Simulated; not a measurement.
# Which axis? Three views of BaHI

BaHI in the tetragonal space group P4/nmm; a = 4.621 Å and c = 7.396 Å. Cell and atoms were relaxed with LDA.

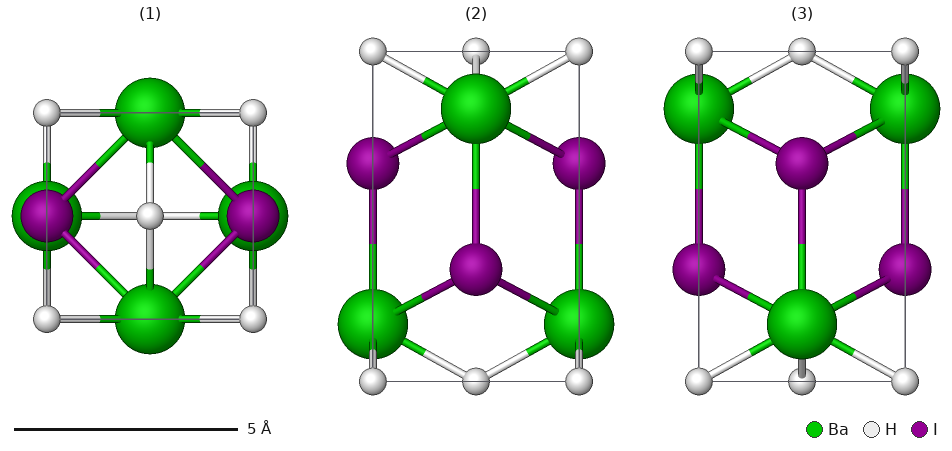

## Exercises

1. Which panel looks down c?

## Answers

1. Panel (1). Down c the outline of a tetragonal cell is a square, 4.62 Å on a side. The other two show rectangles of 4.62 by 7.40 Å.

Atoms that lie behind one another merge in such a view: the 18 balls drawn show at 12 places down a, 12 places down b and 9 places down c.

The run (cell relaxation, LDA, spin-orbit, BaHI, 6 atoms, k-mesh 6×6×4, cutoff 420 eV) took 2.6 min on 4 threads of Arm Neoverse V2, shared host.
